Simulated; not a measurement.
**Single-point calculation, with input and output: Ga₃Sb₃Si (part 1 of 2)**

System: Ga₃Sb₃Si (slab, 7 atoms in the cell).
Method: DFT PBE, scalar-relativistic, plane waves, PAW, spin-polarised.

The structure derives from an entry of the Crystallography Open Database. It belongs to a series of runs on one base structure; here: Si at a top Ga site. Figures and captions count atoms from 1; the log counts them from 0 in places.

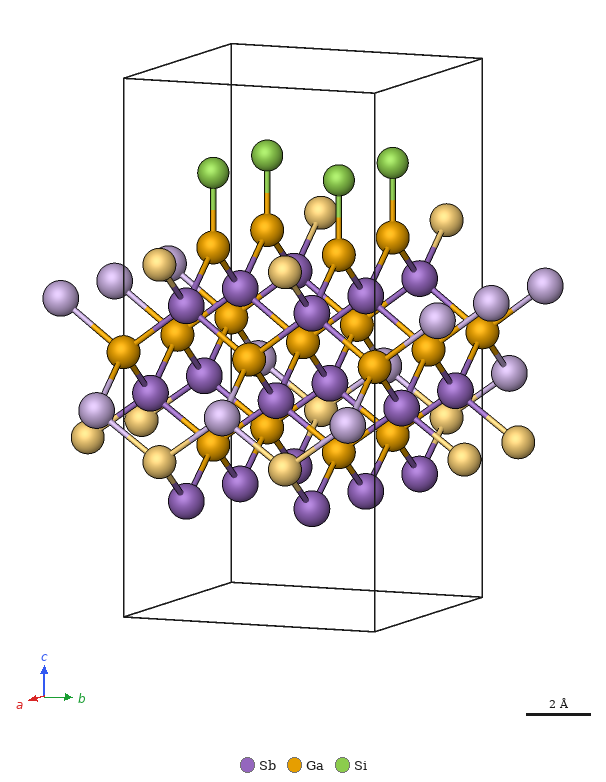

The structure as given in the input (ball-and-stick view of the 2 × 2 repeat of the cell, with the vacuum cut short, seen slightly off an axis; neighbours outside the cell are drawn fainter). An atom can appear more than once, as a periodic image. Near neighbours in the periodic cell (some may lie outside the picture): Sb has 2 Ga at 2.65 Å; Ga has 4 Sb at 2.65 to 2.69 Å; Sb has 4 Ga at 2.65 to 2.69 Å; Ga has 2 Sb at 2.68 Å and 1 Si at 2.38 Å; Si has 1 Ga at 2.38 Å.

**Input**
```yaml
crystal:
  lattice:
    - [4.32607929, 0.0, 0.0]
    - [0.0, 4.32607929, 0.0]
    - [0.0, 0.0, 29.98750025]
  atoms:
    - { symbol: Sb, position: [0.0, 0.5, 0.3334722773] }
    - { symbol: Ga, position: [0.5, 0.5, 0.384476869] }
    - { symbol: Sb, position: [0.5, 0.0, 0.435481452] }
    - { symbol: Ga, position: [0.0, 0.0, 0.4885168251] }
    - { symbol: Sb, position: [0.0, 0.5, 0.5418398778] }
    - { symbol: Ga, position: [0.5, 0.5, 0.5948385073] }
    - { symbol: Si, position: [0.5, 0.5, 0.674323313], spin: 0.14 }
basis:
  ecutwfc: 420.0
  fft_grid_basis: typed
kpoints:
  mp_grid: { grid: [14, 14, 1] }
hamiltonian:
  xc: pbe
  pseudopotentials: { kind: paw }
scf:
  occupations: { method: gaussian, width: 0.05 }
output:
  forces: true
  eigenvalues: true
  populations: true
  band_densities:
    - { e_range: [-2.0, -1.0] }
    - { e_range: [-1.0, -0.5] }
    - { e_range: [-0.5, -0.25] }
    - { e_range: [-0.25, 0.0] }
    - { e_range: [0.0, 0.25] }
    - { e_range: [0.25, 0.5] }
    - { e_range: [0.5, 1.0] }
    - { e_range: [1.0, 1.5] }
  band_residual_tolerance: 1.0e-05
  write_potential: true
  elf: true
  write_density: true
  volumetric_format: npy
efield:
  axis: 3
  dipole_correction: true
  ramp_width: 0.04
magnetization:
  spin_polarized: true
checkpoint:
  read: start.run
  write: ck
  compress: false
  write_wavefunctions: false
  write_every: 100000
```

Run as:
```bash
dft run input.yaml --threads 4 --pin off --max-ram 8847MiB --backend cpu --events-out ev --progress --plain --runs-dir out
```

**What the program printed**
```
Warning: checkpoint.read: spin seed differs: saved 3378fb781359…, current 99c9317e68c0…; the loaded state replaces the seed-built initial guess (but the starting_ns of a DFT+U solve that opens without the state's occupation matrices), so the run may converge into the producing seed's basin, or, where the symmetry group that follows from this deck's starting moments and starting_ns does not hold the saved magnetisation, lose that magnetisation at its first build. Where atoms have moved since the state was saved, this difference can also decide whether moments are moved with them. A self-consistent run of this deck without the state starts from its starting moments and, under a DFT+U term, its starting_ns
Engine: dft, x86_64-unknown-linux-gnu
Pseudopotentials: kind: paw
Pseudopotential: Sb, paw, valence charge 15, recommended cutoff 420 eV (normal), Sb.paw
Pseudopotential: Ga, paw, valence charge 13, recommended cutoff 420 eV (normal), Ga.paw
Pseudopotential: Si, paw, valence charge 4, recommended cutoff 420 eV (normal), Si.paw
Functional definition: PBE
  parameter kappa = 0.804
  parameter beta = 0.06672455060314922
  exchange = pbe_x(kappa = kappa, mu = beta*pi^2/3)
  correlation = pbe_c(beta = beta)
Crystal: 7 atoms, lattice volume = 561.215 Å³
Basis set: ecut = 420 eV, 10989 PW (Γ), exchange–correlation on 60×60×432 points (8 copies of the dense FFT grid, shifted against one another)
Bands: 53, of which v1, the nominal top of the filled ones, is band 44 counted from 1 (43 counted from 0)
Symmetry: 4 space group operations
k-points: 64 of 196
Non-local potential: Sb, projectors of the file, l = 0: 2, l = 1: 2, l = 2: 2, l = 3: 2
Non-local potential: Ga, projectors of the file, l = 0: 2, l = 1: 2, l = 2: 3, l = 3: 1
Non-local potential: Si, projectors of the file, l = 0: 2, l = 1: 2, l = 2: 2
PAW form: soft (Blöchl's): semilocal exchange-correlation on the pseudo side does not see the compensation charge
PAW one-centre angular grid: Sb, 590 points (default); XC on 64 Gauss nodes
PAW one-centre angular grid: Ga, 590 points (default); XC on 64 Gauss nodes
PAW one-centre angular grid: Si, 110 points (default); XC on 64 Gauss nodes
Initial density: read from a saved state, or passed on in memory by an earlier SCF of this step, an earlier step, the calling program or the single point that the run made first
Stability of the state it starts from, as read at its close in the collinear treatment: not read negative (Ritz values of 1 − χ₀K, real part plus size of imaginary part, from 0.75 to 0.86, by its mixing steps under the symmetry group of the SCF that read it); its run was given moments
Starting moments: Σ|m| = 0.14 μB on 1 of 7 sites; this step starts from the density that it was given
Initial wavefunctions: pseudopotential atomic-orbital guess
Functional: x = pbe(κ = 0.804, μ = 0.2195149727645171), c = pbe(β = 0.06672455060314922)
iter 1 solved again at ethr=1.78e-4 eV; its pass at ethr=3.10e-3 eV (dr2=1.57e-1 eV) is discarded
SCF iter   1: F=—  HF=-31434.878786 eV  |F-HF|=—  |Δ(HF+E_count)|=         —  Δρ=5.10e-4 (↑5.10e-4 ↓4.19e-4)  dr2=1.59e-1  dr2_m=1.93e-4  M=0.485 μB ∫|m|=0.518 μB  β_m=1.20  ethr=1.78e-4  p=0.020 e·Å  D=6.61e-3 V/Å  ΔV_dip=-0.20 eV  dr2_dipole=7.97e-2  V_vac-E_F(+/−)=5.13/5.33 eV  ⟨swp⟩=2.7  Hψ=36360  notcnv=0
efield: sawtooth ramp at fractional position 0.9800 (handed on by an earlier solve), width 0.0400; the density the first Hamiltonian is built on has a dipole p = 0.020 e·Å; the dipole correction subtracts the counter field D = 6.61e-3 V/Å, which shifts the + side's vacuum level by -0.20 eV against the − side's; the planar-averaged density in the ramp window peaks in size at 2.6e-6 e/Å³
preconditioner: auto → LDOS  [metal: Δε(μ)=0.006 eV  Ē_g=12.185 eV  σ=0.050 eV  W_gap=0.07  n_scr=70 (ndim 8)  ℏωp=11.9 eV  f_vac=0.561  D(μ)=4.46/eV (n_scr^D=10)]
spin=Collinear: LDOS preconditioning applied to the charge; magnetization (m = ρ↑ − ρ↓) channel mixes plain (no charge-response kernel on spin).
SCF iter   2: F=—  HF=-31434.877256 eV  |F-HF|=—  |Δ(HF+E_count)|=   1.53e-3  Δρ=3.40e-4 (↑3.40e-4 ↓3.25e-4)  dr2=9.73e-2  dr2_m=1.09e-5  M=0.474 μB ∫|m|=0.499 μB  β_m=0.61  ethr=1.78e-4  p=0.022 e·Å  D=7.11e-3 V/Å  ΔV_dip=-0.21 eV  dr2_dipole=4.96e-2  V_vac-E_F(+/−)=5.12/5.33 eV  ⟨swp⟩=1.0  Hψ=6786  notcnv=0
density mixer auto → msr1: a metal under ldos (density of states about μ 0.70 of a free-electron gas's, 70 screened modes)
SCF iter   3: F=—  HF=-31434.873593 eV  |F-HF|=—  |Δ(HF+E_count)|=   3.66e-3  Δρ=2.38e-4 (↑2.38e-4 ↓1.13e-4)  dr2=3.73e-3  dr2_m=1.08e-4  M=0.412 μB ∫|m|=0.447 μB  β_m=0.58  ethr=1.11e-4  p=0.028 e·Å  D=8.98e-3 V/Å  ΔV_dip=-0.27 eV  dr2_dipole=1.96e-3  V_vac-E_F(+/−)=5.08/5.35 eV  ⟨swp⟩=1.5  Hψ=7681  notcnv=0
SCF iter   4: F=—  HF=-31434.874021 eV  |F-HF|=—  |Δ(HF+E_count)|=   4.28e-4  Δρ=1.11e-4 (↑1.11e-4 ↓8.85e-5)  dr2=1.53e-4  dr2_m=4.73e-5  M=0.433 μB ∫|m|=0.462 μB  β_m=0.74  ethr=4.24e-6  p=0.026 e·Å  D=8.54e-3 V/Å  ΔV_dip=-0.26 eV  dr2_dipole=6.09e-5  V_vac-E_F(+/−)=5.09/5.34 eV  ⟨swp⟩=1.5  Hψ=7340  notcnv=0
SCF iter   5: F=—  HF=-31434.874449 eV  |F-HF|=—  |Δ(HF+E_count)|=   4.28e-4  Δρ=7.97e-5 (↑5.01e-5 ↓7.97e-5)  dr2=1.54e-4  dr2_m=1.89e-5  M=0.458 μB ∫|m|=0.483 μB  β_m=0.84  ethr=1.74e-7  p=0.026 e·Å  D=8.26e-3 V/Å  ΔV_dip=-0.25 eV  dr2_dipole=7.34e-5  V_vac-E_F(+/−)=5.09/5.34 eV  ⟨swp⟩=2.7  Hψ=10376  notcnv=0
SCF iter   6: F=—  HF=-31434.874571 eV  |F-HF|=—  |Δ(HF+E_count)|=   1.22e-4  Δρ=6.81e-5 (↑5.00e-5 ↓6.81e-5)  dr2=1.26e-4  dr2_m=1.30e-5  M=0.470 μB ∫|m|=0.494 μB  β_m=0.71  ethr=1.74e-7  p=0.026 e·Å  D=8.27e-3 V/Å  ΔV_dip=-0.25 eV  dr2_dipole=5.64e-5  V_vac-E_F(+/−)=5.09/5.34 eV  ⟨swp⟩=2.0  Hψ=9181  notcnv=0
SCF iter   7: F=—  HF=-31434.874678 eV  |F-HF|=—  |Δ(HF+E_count)|=   1.07e-4  Δρ=4.13e-5 (↑3.29e-5 ↓4.13e-5)  dr2=3.81e-5  dr2_m=6.28e-6  M=0.486 μB ∫|m|=0.509 μB  β_m=0.77  ethr=1.44e-7  p=0.026 e·Å  D=8.28e-3 V/Å  ΔV_dip=-0.25 eV  dr2_dipole=1.84e-5  V_vac-E_F(+/−)=5.09/5.34 eV  ⟨swp⟩=2.0  Hψ=9236  notcnv=0
SCF iter   8: F=—  HF=-31434.874775 eV  |F-HF|=—  |Δ(HF+E_count)|=   9.68e-5  Δρ=1.41e-5 (↑1.41e-5 ↓1.38e-5)  dr2=6.70e-6  dr2_m=7.32e-7  M=0.502 μB ∫|m|=0.526 μB  β_m=0.74  ethr=4.32e-8  p=0.026 e·Å  D=8.31e-3 V/Å  ΔV_dip=-0.25 eV  dr2_dipole=3.30e-6  V_vac-E_F(+/−)=5.09/5.34 eV  ⟨swp⟩=3.0  Hψ=9927  notcnv=0
SCF iter   9: F=—  HF=-31434.874781 eV  |F-HF|=—  |Δ(HF+E_count)|=   5.99e-6  Δρ=6.23e-6 (↑6.23e-6 ↓5.81e-6)  dr2=7.66e-7  dr2_m=9.08e-8  M=0.507 μB ∫|m|=0.531 μB  β_m=0.68  ethr=7.61e-9  p=0.026 e·Å  D=8.34e-3 V/Å  ΔV_dip=-0.25 eV  dr2_dipole=1.25e-7  V_vac-E_F(+/−)=5.09/5.34 eV  ⟨swp⟩=2.3  Hψ=12076  notcnv=0
SCF iter  10: F=—  HF=-31434.874781 eV  |F-HF|=—  |Δ(HF+E_count)|=   3.91e-7  Δρ=2.89e-6 (↑2.89e-6 ↓2.72e-6)  dr2=1.67e-7  dr2_m=2.66e-8  M=0.507 μB ∫|m|=0.531 μB  β_m=0.67  ethr=8.71e-10  p=0.026 e·Å  D=8.35e-3 V/Å  ΔV_dip=-0.25 eV  dr2_dipole=3.50e-8  V_vac-E_F(+/−)=5.09/5.34 eV  ⟨swp⟩=2.0  Hψ=10503  notcnv=0
SCF iter  11: F=—  HF=-31434.874781 eV  |F-HF|=—  |Δ(HF+E_count)|=   1.86e-7  Δρ=1.45e-6 (↑1.40e-6 ↓1.45e-6)  dr2=5.19e-8  dr2_m=6.60e-9  M=0.507 μB ∫|m|=0.532 μB  β_m=0.65  ethr=1.14e-10  p=0.026 e·Å  D=8.35e-3 V/Å  ΔV_dip=-0.25 eV  dr2_dipole=9.38e-9  V_vac-E_F(+/−)=5.09/5.34 eV  ⟨swp⟩=19.0  Hψ=57064  notcnv=0
SCF iter  12: F=—  HF=-31434.874782 eV  |F-HF|=—  |Δ(HF+E_count)|=   4.60e-8  Δρ=7.42e-7 (↑7.19e-7 ↓7.42e-7)  dr2=4.35e-9  dr2_m=2.39e-9  M=0.507 μB ∫|m|=0.532 μB  β_m=0.80  ethr=5.89e-11  p=0.026 e·Å  D=8.35e-3 V/Å  ΔV_dip=-0.25 eV  dr2_dipole=3.70e-10  V_vac-E_F(+/−)=5.09/5.34 eV  ⟨swp⟩=13.2  Hψ=47154  notcnv=0
SCF iter  13: F=—  HF=-31434.874782 eV  |F-HF|=—  |Δ(HF+E_count)|=   2.38e-8  Δρ=3.31e-7 (↑3.31e-7 ↓3.18e-7)  dr2=4.76e-10  dr2_m=4.75e-10  M=0.507 μB ∫|m|=0.532 μB  β_m=0.90  ethr=4.94e-12  p=0.026 e·Å  D=8.35e-3 V/Å  ΔV_dip=-0.25 eV  dr2_dipole=4.36e-11  V_vac-E_F(+/−)=5.09/5.34 eV  ⟨swp⟩=12.6  Hψ=43236  notcnv=0
SCF iter  14: F=—  HF=-31434.874782 eV  |F-HF|=—  |Δ(HF+E_count)|=   4.85e-9  Δρ=1.89e-7 (↑1.89e-7 ↓1.69e-7)  dr2=4.79e-10  dr2_m=1.15e-10  M=0.507 μB ∫|m|=0.532 μB  β_m=0.85  ethr=1.00e-12  p=0.026 e·Å  D=8.35e-3 V/Å  ΔV_dip=-0.25 eV  dr2_dipole=1.67e-13  V_vac-E_F(+/−)=5.09/5.34 eV  ⟨swp⟩=11.6  Hψ=40616  notcnv=0
SCF iter  15: F=-31434.874782 eV  HF=-31434.874782 eV  |F-HF|=2.87e-10  |Δ(HF+E_count)|=  9.02e-10  Δρ=1.03e-7 (↑1.03e-7 ↓9.39e-8)  dr2=1.00e-10  dr2_m=3.56e-11  M=0.507 μB ∫|m|=0.532 μB  ethr=1.00e-12  p=0.026 e·Å  D=8.35e-3 V/Å  ΔV_dip=-0.25 eV  dr2_dipole=4.79e-13  V_vac-E_F(+/−)=5.09/5.34 eV  ⟨swp⟩=9.9  Hψ=39553  notcnv=0
SCF 1 converged in 15 iterations: F = -31434.874782 eV  dr2 = 1.00e-10
  greatest PAW one-centre occupation: 0.996 electrons in one spin orbital (limit 2), on the Sb atom at site 0 (counted from 0), in its partial waves of l = 2
```

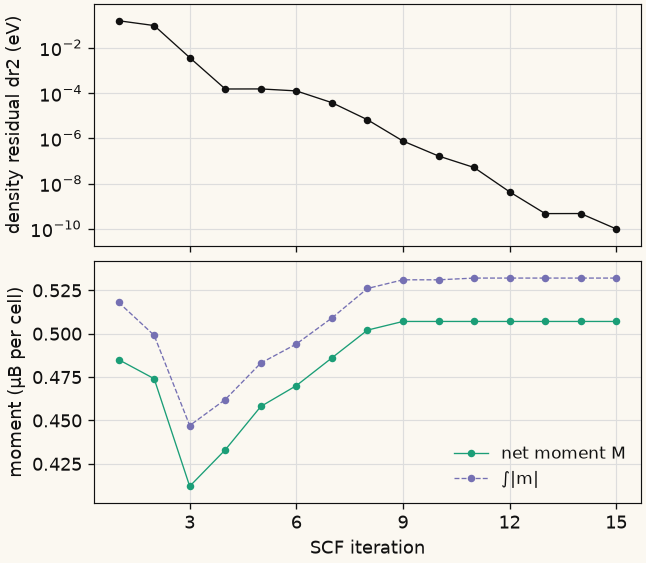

Convergence of the self-consistent field: density residual dr2 and magnetic moment against the SCF iteration. The residual falls almost steadily, with no more than small rises. The net moment stays at 0.5 μB per cell.

```
WARN: The output density's exchange-correlation potential varies sharply where the density is thin. Do not read a vacuum level from v_tot or v_xc, or from such a field of the output density. On a cell that repeats whose density bears no net charge and no dipole along the vacuum's axis use v_es (v_loc + v_h of the components); under efield.dipole_correction with no amplitude use v_es + v_field, which holds any external_charges[].barrier, or the levels of the report's work_function block, which leave it out; under a non-zero efield.amplitude the vacuum is tilted and has no level; on a cell that repeats and bears such a dipole with no correction it is tilted too, and efield.dipole_correction with no amplitude gives each side of its ramp a level where efield: is served; in a cell that repeats whose density bears a net charge (total_charge, or a fill off its count) it is curved and has none; of a slab under crystal.periodic whose density bears no net charge use v_es, which has a level on each side, short of where the two are joined; of another it falls or rises all the way out and has none; of a slab beside external_charges read slab_vacuum_level instead, which it has where they leave it neutral. The grid or the basis barely resolves most such structure, and the values can differ between equally converged runs; as a rule a tighter scf.convergence.dr2_threshold does not remove it. Where the density itself ripples (under the LDA too) a higher basis.ecutwfc lessens it. The files hold the spikes' plane waves up to the density's cutoff. Files: v_tot_of_output_density and the like, and their columns of v_z.tsv (output.write_potential); v_xc_of_output_density and the like, and their columns of v_comp_z.tsv (output.write_potential_components). Measured: with its Gaussian average of σ = 0.25 Å subtracted twice, the exchange-correlation potential is over 0.1 eV at 276 of the grid points where the equally averaged density (valence and model cores) is under 1e-3 e/Å³, and 0.301 eV at the most among them, at an averaged density of 5.6e-9 e/Å³. The input density's (outcome.potential() and, of a run that writes arrays, v_tot and v_xc) is over 0.1 eV, so measured, at 41 points of its own thin density, 0.334 eV at the most. See output.write_potential in the manual, Limitations
SCF converged after 15 iterations
Magnetization: 0.5068 μB (44.2534 up, 43.7466 down)
Absolute magnetization: 0.5327 μB (∫|ρ↑−ρ↓|, with the PAW one-centre terms)
Spin contamination: 0.0283 ħ² per cell (⟨S²⟩ above its minimum at these occupations)
```

Time and hardware: a run of the calculation behind this (7 atoms in its input) took 2.9 min on 4 threads of AMD EPYC 7R43 (Zen 3), with a peak memory of 2.7 GiB. The host was shared, and the program was a development build.
